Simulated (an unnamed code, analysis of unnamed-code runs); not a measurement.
# Al2O3 (R-3c): O_i (8-fold void), q = −1, part 2 of 2

One charge state (−1) of a self-interstitial in Al2O3 (R-3c), run in a cell of 80 host atoms with 1 O put in.

unnamed code; plane-wave PAW DFT, PBE; relaxation and single points of a defect supercell at fixed charge in a uniform background.

So far: The starting structure; Relaxation, PBE.

### 2. Relaxation, PBE (continued)

Level of this step: plane-wave PAW DFT, PBE; relaxation of all atoms of a defect supercell at fixed charge in a uniform background; PAW set soft_1 (unnamed code).

Relaxation path (22 of 23):

```
step  energy less that of the first step (eV)  largest force component (eV/Å)
   1                                   0.0000                          5.8113
   2                                  -4.4918                          2.4779
   3                                  -5.8713                          1.2504
   4                                  -5.9086                          1.5946
   5                                  -6.0054                          0.9062
   6                                  -6.0507                          0.1188
   7                                  -6.0542                          0.0850
   8                                  -6.0625                          0.3394
   9                                  -6.0763                          0.2407
  10                                  -6.0885                          0.2202
  11                                  -6.0429                          0.4147
  13                                  -6.1102                          0.2799
  14                                  -6.1736                          0.4734
  15                                  -6.2748                          0.8111
  16                                  -6.1913                          2.3235
  17                                  -6.4312                          0.5499
  18                                  -6.5455                          0.3023
  19                                  -6.6152                          0.2876
  20                                  -6.6186                          0.5329
  21                                  -6.6582                          0.0751
  22                                  -6.6596                          0.0117
  23                                  -6.6596                          0.0060
```

Relaxation steps 11, 16 were tried and not accepted.

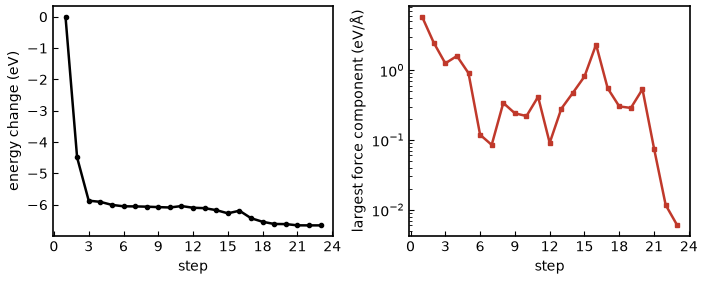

Energy and largest force along the relaxation.

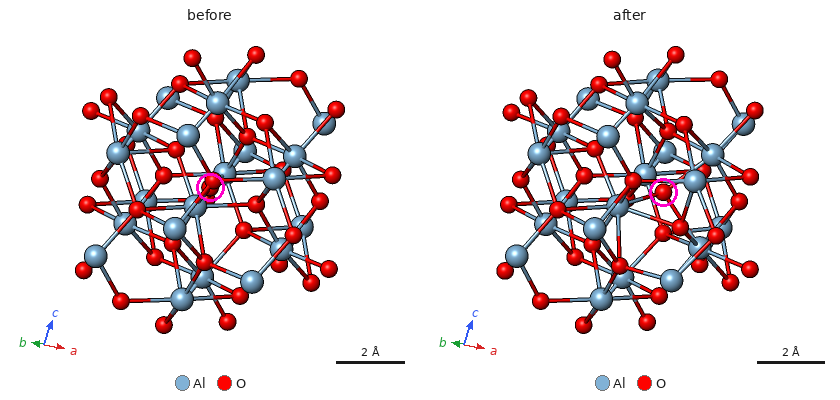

Before and after: the atoms that start within 5 Å of the centre. O81, which moves most, is ringed if it is among them.

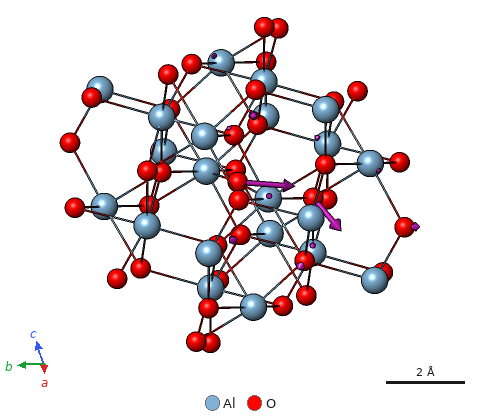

Displacements in the relaxation from the typed sites near the centre, exaggerated, the mean shift taken out; the longest in the cell stands for 1.13 Å.

The atoms that moved most (Å, from the sites as typed, ahead of the random displacement, the mean shift of all atoms taken out):

```
atom      dx      dy      dz  length
 O81   1.080  -0.132  -0.304   1.129
 O59   0.349   0.448  -0.763   0.951
 O47  -0.041  -0.148   0.190   0.244
 O75  -0.050   0.136   0.167   0.221
 O55   0.118  -0.056  -0.163   0.209
 O57  -0.123   0.093  -0.140   0.208
Al44  -0.078  -0.037   0.091   0.126
Al12   0.044  -0.012   0.085   0.097
```

The largest force component ends at 0.0060 eV/Å, within the tolerance of 0.01 eV/Å. The energy fell by 6.66 eV, counted from the randomly displaced start.

Neighbours of O81 at the end:

```
atom  distance (Å)
Al44         1.859
Al12         1.873
 O59         1.896
Al51         2.004
 O47         2.176
 O75         2.342
Al63         2.479
 O48         2.511
 O10         2.532
```

### 3. Single point on the relaxed structure

This run also reports how far each state near the gap is spread, and the spin density at the nuclei.

qm1_M1.point/input.yaml reads:

```yaml
crystal:
  checkpoint: "../qm1_M1.relax_smeared.run"
  host: checkpoint
total_charge: -1
basis:
  ecutwfc: 420
  xc_grid: 2
hamiltonian:
  xc: pbe
  pseudopotentials: { kind: paw, paw: { folder: soft_1 } }
kpoints:
  mp_grid: { grid: [1, 1, 1] }
magnetization:
  spin_polarized: true
  initial_magnetization: 1
  spin_locking: { lock_magnetization: hard }
scf:
  occupations: { method: fermi_dirac, width: 0.01 }
  max_iter: 60
output:
  forces: true
  eigenvalues: true
  charged_corrections:
    epsilon: [3.29, 3.29, 3.26]
    static_epsilon: [9.66, 9.66, 11.75]
    defect_position: [0.494839, 0.495925, 0.009237]
  eigenstates: { localisation: true }
  populations: true
  efg: {}
checkpoint:
  read: "../qm1_M1.relax_smeared.run"
  write: "../qm1_M1.point.run"
  compress: false
  write_wavefunctions: false
  write_every: 100000
```

On the command line:

```
$ dft run input.yaml --threads 4 --pin off --max-ram 7536MiB --backend cpu --events-out ev --progress --plain --runs-dir out
```

Numbers of over 12 decimals in the logs are rounded to 6 here.

The program printed:

```text
[...]
Warning: at least one further symmetry operation maps every atom of the structure, as the run holds it, onto an atom to within 3.23e-5 (fractional), and is not used: no operation is sought that the atoms, as the run holds them, miss by more than 2.00e-5, [...]
crystal.checkpoint: the structure is that of <dir>, a `relax` run, at its step 23: its result, under pbe at a charge of -1 e; 81 atoms read, 0 with a starting moment; crystal.structure_sha256 for this input is
[...]
Crystal: 81 atoms, lattice volume = 700.532 Å³
Basis set: ecut = 420 eV, 13721 PW (Γ), exchange–correlation on 144×144×144 points (8 copies of the dense FFT grid, shifted against one another)
Bands: 277, of which v1, the nominal top of the filled ones, is band 196 counted from 1 (195 counted from 0)
Symmetry: 1 space group operations
[...]
k-points: 1
[...]
Starting moments: Σ|m| = 1 μB on 81 of 81 sites; this step starts from the density that it was given
[...]
SCF iter   1: F=—  HF=-45107.409823 eV  |F-HF|=—  |Δ(HF+E_count)|=         —  Δρ=1.17e-6 (↑7.71e-7 ↓1.17e-6)  dr2=1.88e-8  dr2_m=1.33e-9  M=1.000 μB ∫|m|=1.104 μB  β_m=0.30  ethr=1.52e-11  ⟨swp⟩=3.0  Hψ=1312  notcnv=0
[...]
SCF iter   2: F=-45107.409823 eV  HF=-45107.409823 eV  |F-HF|=7.06e-10  |Δ(HF+E_count)|=   2.54e-9  Δρ=5.06e-7 (↑4.45e-7 ↓5.06e-7)  dr2=4.01e-9  dr2_m=4.47e-10  M=1.000 μB ∫|m|=1.104 μB  ethr=4.81e-12  ⟨swp⟩=3.0  Hψ=958  notcnv=0
SCF 1 converged in 2 iterations: F = -45107.409823 eV  dr2 = 4.01e-9
[...]
SCF converged after 2 iterations
Magnetization: 1.0000 μB (196.0000 up, 195.0000 down)
Absolute magnetization: 1.1052 μB (∫|ρ↑−ρ↓|, with the PAW one-centre terms)
[...]
Per-site moments (μB) at R_I (Å): [(-0.000112628, 0.771917), (0.0015917, 0.757326), (-5.481155596042446e-5, 0.769901), [... 78 left out ...]
Free energy (F): -45107.409823 eV
[...]
Internal energy: -45107.409823 eV  (E = F + TS)
E sigma→0 (E₀):  -45107.409823 eV
Fermi energy:    10.161108 (↑ 11.405963, ↓ 9.561806) eV
[...]
--- Forces (eV/Å), atoms counted from 1 ---
  atom   1  Al     0.00066122     0.00168611    -0.00018903
  atom   2  Al    -0.00009650     0.00000290    -0.00074624
  [... 7 atoms left out ...]
  atom  10  O     -0.00097411    -0.00015430    -0.00050934
  [... 1 atom left out ...]
  atom  12  Al     0.00339062    -0.00017446     0.00275909
  [... 15 atoms left out ...]
  atom  28  O     -0.00016773     0.00022903     0.00000226
  [... 7 atoms left out ...]
  atom  36  O     -0.00042081     0.00066465    -0.00039279
  [... 7 atoms left out ...]
  atom  44  Al    -0.00256698     0.00199219    -0.00065271
  [... 2 atoms left out ...]
  atom  47  O     -0.00081740    -0.00216122     0.00270048
  [... 15 atoms left out ...]
  atom  63  Al     0.00146667    -0.00053085    -0.00307179
  [... 11 atoms left out ...]
  atom  75  O      0.00055721     0.00107014     0.00126130
  [... 5 atoms left out ...]
  atom  81  O     -0.00310289    -0.00051899     0.00397475
  max |Σ_I F_I| component: 1.44e-5 eV/Å
--- PAW observables at the nuclei: V_zz in 10²¹ V/m², potentials from the cell's mean, atoms counted from 1 ---
  atom   1  Al V_zz =    -0.344610   η = 0.7272   by run symmetry: allowed
            electrostatic potential = -1230.887337 V   contact ρ = 10123.281721 e/Å³   contact ρ_s (e/Å³): all electrons -0.004045, valence -0.003995
  [... 16 lines on atoms farther from the defect left out ...]
  atom  10  O  V_zz =    -4.113639   η = 0.7221   by run symmetry: allowed
[...]
atom  12  Al V_zz =    +0.406640   η = 0.9931   by run symmetry: allowed
[...]
atom  28  O  V_zz =    -3.856864   η = 0.4458   by run symmetry: allowed
[...]
atom  36  O  V_zz =    -4.332234   η = 0.5244   by run symmetry: allowed
[...]
atom  44  Al V_zz =    -2.288935   η = 0.7841   by run symmetry: allowed
[...]
atom  47  O  V_zz =    -3.314743   η = 0.6533   by run symmetry: allowed
[...]
atom  63  Al V_zz =    +1.467228   η = 0.5465   by run symmetry: allowed
[...]
atom  75  O  V_zz =    -5.919536   η = 0.5064   by run symmetry: allowed
[...]
atom  81  O  V_zz =    +8.304213   η = 0.6510   by run symmetry: allowed
[...]
F Makov-Payne    = n/a  (the rows are of the electrons' constant alone; dft place-levels tells what screens the charge)
[...]
--- Band table (eV) ---
[...]
--- Löwdin populations: 81 sites ---
  site symbol       q [e]    m [muB]
     0     Al      1.7309    -0.0009
     1     Al      1.7244     0.0027
  [... 7 atoms left out ...]
     9      O      6.7951     0.0001
  [... 1 atom left out ...]
    11     Al      1.7337    -0.0109
  [... 15 atoms left out ...]
    27      O      6.7907     0.0008
  [... 7 atoms left out ...]
    35      O      6.7904    -0.0008
  [... 7 atoms left out ...]
    43     Al      1.7394    -0.0064
  [... 2 atoms left out ...]
    46      O      6.7842     0.0463
  [... 15 atoms left out ...]
    62     Al      1.7282     0.0017
  [... 11 atoms left out ...]
    74      O      6.7981     0.0072
  [... 5 atoms left out ...]
    80      O      6.6313     0.4595
  spilling = 0.007654 (of n_electrons = 391.000000)
```

Elapsed: 18 s, on 4 threads of Arm Neoverse V1, shared host; peak memory 1.3 GiB.

States next to the filling edge at the first k-point, on the run's own zero (eigenstates.tsv). The participation number counts the atoms that a state is spread over, of 81; bands count from 0.

```
spin  band  energy (eV)  occupation  participation  largest share on  share
down   189        7.333        1.00           34.5               O59   0.06
down   190        7.433        1.00           46.3               O17   0.04
down   191        7.490        1.00           48.3               O49   0.04
down   192        7.502        1.00           26.1               O55   0.10
down   193        8.214        1.00            7.0               O59   0.21
down   194        8.254        1.00            6.7               O81   0.23
down   195       10.869        0.00            3.0               O59   0.40
down   196       13.368        0.00           79.9                O6   0.01
down   197       15.856        0.00           63.7                O6   0.03
down   198       15.904        0.00           63.6               O45   0.03
down   199       16.407        0.00           72.6              Al54   0.03
  up   190        7.423        1.00           45.7               O17   0.04
  up   191        7.431        1.00           47.0               O49   0.04
  up   192        7.483        1.00           47.5               O79   0.04
  up   193        8.064        1.00            7.6               O57   0.19
  up   194        8.092        1.00            7.2               O81   0.20
  up   195        9.453        1.00            3.3               O59   0.39
  up   196       13.359        0.00           79.9                O6   0.02
  up   197       15.838        0.00           63.9                O6   0.03
  up   198       15.885        0.00           63.4               O45   0.02
  up   199       16.377        0.00           70.7              Al54   0.03
  up   200       16.519        0.00           47.1              Al44   0.06
```

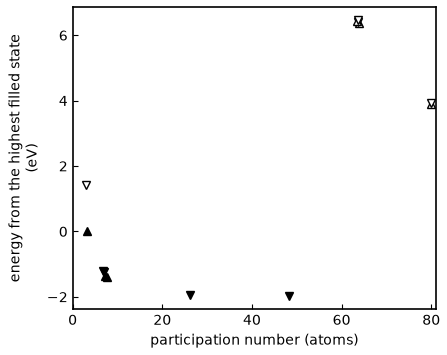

States next to the filling edge at the first k-point: energy against spread. Filled marks are occupied, open marks empty; triangles up and down are the spins.

Under PBE at the zone centre alone, the highest filled state is spin up, spread over 3 of 81 atoms, and the lowest empty one, 1.42 eV above it, is spin down, spread over 3 of 81 atoms.

Valence electrons by atom (Löwdin), nearest atoms first, with the excess over far atoms of the same element, which can also hold differences between inequivalent host sites (the log counts sites from 0):

```
atom  distance from the centre (Å)  electrons  excess
 O81                          1.13      6.631  -0.163
Al12                          1.85      1.734   0.001
Al63                          1.93      1.728  -0.004
 O28                          2.00      6.791  -0.003
 O10                          2.01      6.795   0.001
 O36                          2.08      6.790  -0.004
 O47                          2.15      6.784  -0.010
 O75                          2.22      6.798   0.004
```

The largest moments in the atoms' spheres: O81 0.40, O59 0.40, O47 0.04, O55 0.04, O57 0.01, O75 0.01 μB.

Isotropic hyperfine couplings from the contact spin densities (Fermi contact term with core polarisation, no dipolar part), the largest:

```
atom  isotope  distance from the centre (Å)  contact spin density (e/Å³)  A (MHz)
 O59      17O                          2.78                        0.474    -42.6
 O81      17O                          1.13                        0.474    -42.6
 O47      17O                          2.15                        0.314    -28.2
 O55      17O                          4.88                        0.314    -28.2
Al12     27Al                          1.85                       -0.136    -23.5
Al51     27Al                          2.77                       -0.136    -23.5
 Al2     27Al                          3.72                       0.0717     12.4
Al71     27Al                          4.97                       0.0716     12.4
Al44     27Al                          2.72                      -0.0644    -11.1
Al43     27Al                          3.73                      -0.0644    -11.1
```

From the caveats of place-levels on the PBE run of this state at the zone centre alone, each cut to its opening words:

- charge −1 (1 μB): its only k-point is the zone centre, where a defect's energies can be off by tenths of an eV or more
- charge −1 (1 μB): the far atoms show a dipole or second moment of the defect's charge, for which the correction takes or leaves out 0.151 eV: further moments aren't read, and [...]
- charge −1 (1 μB): its displacements don't fall off away from the defect: farther atoms stand 0.023 Å off the host's places
- charge −1 (1 μB): flagged: stability check not made

### 4. Outcome

- charge: −1
- total moment: 1.00 μB, locked in the input
- energy gained in the first finished relaxation of this state as set up: 6.66 eV, from the start as set up
- largest displacement from the places given at the start: 1.13 Å
- neighbours of O81: Al 1.86, Al 1.87, O 1.90, Al 2.00, O 2.18, O 2.34 Å
- correction by place-levels, image charge and alignment (PBE): 0.20 eV
- highest filled state at the first k-point: spin up, spread over 3 of 81 atoms
- lowest empty state at the first k-point: 1.42 eV above it, spin down, spread over 3 of 81 atoms
- largest moment in an atom's sphere: 0.40 μB on O81; 1 other comes within a tenth of that
- largest contact hyperfine coupling: -43 MHz (17O, O59)

At charge −1 the cell relaxes by 6.66 eV from its start (a figure that depends in part on that start) in its first finished relaxation; after the last one (PBE) atoms stand up to 1.13 Å from the places given at the start; at the first k-point the highest filled state is spread over 3 of 81 atoms and the lowest empty one lies 1.42 eV above it. place-levels (PBE) holds charge −1 at 1 μB, and puts (0/−1) at 3.49 eV above the valence top, with a gap of 5.85 eV. The energy fell by 6.660 eV from the randomly displaced start; against the sites as typed, O81 ends farthest off, by 1.13 Å, once the mean shift is taken out. O81 ends 1.13 Å from where it was put, so the defect's name tells the start alone. Against a neutral run at the same places, place-levels reads the difference in charge as narrow (1.19 Å where it is widest against the cell, wide from 1.37 Å); the carrier so read can be that of either run. What this leaves open: sampling at the zone centre alone can move energies of charged and open-shell states by tenths of an eV or more in cells of this size; PBE makes the gap too small and tends to spread out bound carriers.

[Logs are printed without paths, hosts, clocks, repeated set-up lines and the standing remarks that a program may print on its own settings, such as how far it seeks lower states.]

[Hosts, paths, dates, database ids (printed as entryN), source tags and the programs' standing remarks are cut or masked in the printed files.]

[A defect's name tells the site on which it was built; relaxed atoms can leave that site.]

[For some hosts the program warned that the k-mesh of the response run may be too coarse for force constants and the static dielectric constant; such warnings are not shown here.]
